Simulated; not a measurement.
**Single-point calculation of CH3GaN (charge +1)**

System: CH3GaN, charge +1.
Method: RHF-CCSD(T), frozen core/def2-TZVPP.

The geometry is a minimum found at another level. The geometry comes from this level: PBE0-D4/def2-TZVP.

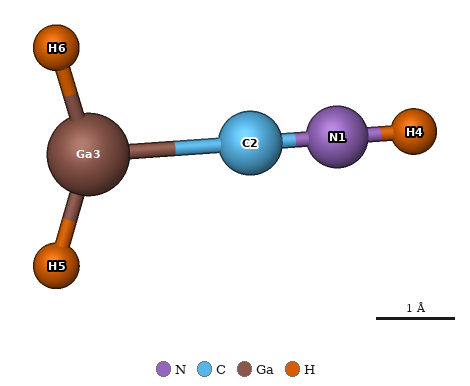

**Figure 1.** The structure as given in the input (ball-and-stick view, seen at a tilt; atoms are numbered from 1 in the order of the input). Sticks mark near contacts. Bond lengths as drawn: C–Ga 2.13 Å, C–N 1.14 Å, Ga–H 1.53 Å and H–N 1.01 Å.

The input:
```yaml
crystal:
  periodic: [false, false, false]
  atoms:
    - {symbol: N, position_ang: [-1.289162, -1.244638, -0.163963]}
    - {symbol: C, position_ang: [-0.471412, -0.453380, -0.059720]}
    - {symbol: Ga, position_ang: [1.055521, 1.019169, 0.134246]}
    - {symbol: H, position_ang: [-2.010248, -1.943706, -0.255675]}
    - {symbol: H, position_ang: [1.605972, 1.244970, -1.279912]}
    - {symbol: H, position_ang: [1.109328, 1.377574, 1.625024]}
basis:
  gaussian: {orbitals: def2-TZVPP}
total_charge: 1
correlation: {method: ccsd_t}
```

Launch command:
```bash
dft run in.yaml --threads 2 --pin off --events-out ev --progress --plain --max-ram 4352MiB
```

Log:
```
Functional definition: HF
  name "HF"
  cite "Fock, Z. Phys. 61, 126 (1930) doi:10.1007/BF01340294"
  parent pbe
  exchange = exact_x
  correlation = 0
939 factors; integrals over basis functions are off by at most 1.1e-3 eV
mean field evaluation 1: about -54883.4348 eV, gradient 4.3e1 eV
mean field evaluation 2: about -54883.5969 eV, gradient 4.2e1 eV
mean field evaluation 4: about -54887.4306 eV, gradient 5.2e0 eV
mean field evaluation 8: about -54887.5042 eV, gradient 1.3e-1 eV
mean field evaluation 16: about -54887.2936 eV, gradient 5.2e0 eV
mean field -54887.50424642 eV, -2017.0785769694 hartree, gradient 6.8e-6 eV, S^2 0.000000; 0 other end points of the search recorded, 0 dependent functions left out
11 core orbitals not correlated: weight in the atoms' cores, before any rotation towards them, 1.000 or more for the frozen orbitals, at most 0.000 for the correlated occupied ones
reference -54887.50424642 eV, -2017.0785769694 hartree; 12, 12 occupied and 129, 129 virtual orbitals, 939 factors
second order -14.96897623 eV of doubles, -0.00000000 eV of singles
cycle   1  -14.62220968 eV  change    3.5e-1 eV  update   1.1e-1
cycle   2  -15.19407960 eV  change   -5.7e-1 eV  update   3.4e-2
cycle   3  -15.30528540 eV  change   -1.1e-1 eV  update   1.6e-2
cycle   4  -15.29632587 eV  change    9.0e-3 eV  update   3.8e-3
cycle   5  -15.29944196 eV  change   -3.1e-3 eV  update   1.5e-3
cycle   6  -15.29993395 eV  change   -4.9e-4 eV  update   3.0e-4
cycle   7  -15.29993542 eV  change   -1.5e-6 eV  update   8.8e-5
cycle   8  -15.29996203 eV  change   -2.7e-5 eV  update   2.5e-5
cycle   9  -15.29996959 eV  change   -7.6e-6 eV  update   7.5e-6
perturbative correction -0.68538129 eV, -0.0251872978 hartree
Total energy: -54903.48959730 eV, -2017.6660277790 hartree
```

Summary:

```csv
quantity,value
outcome,converged
total energy,−54903.4896 eV
mean-field energy,−54887.5042 eV
CCSD correlation,−15.3000 eV
(T) correction,−0.6854 eV
T1 diagnostic,0.014
SCF solution under orbital rotations,stable
hardware,"2 threads of Arm Neoverse V2, 23 GiB of memory available, shared host"
wall time,21 s (CPU time 40 s)
peak memory,1 GiB
```
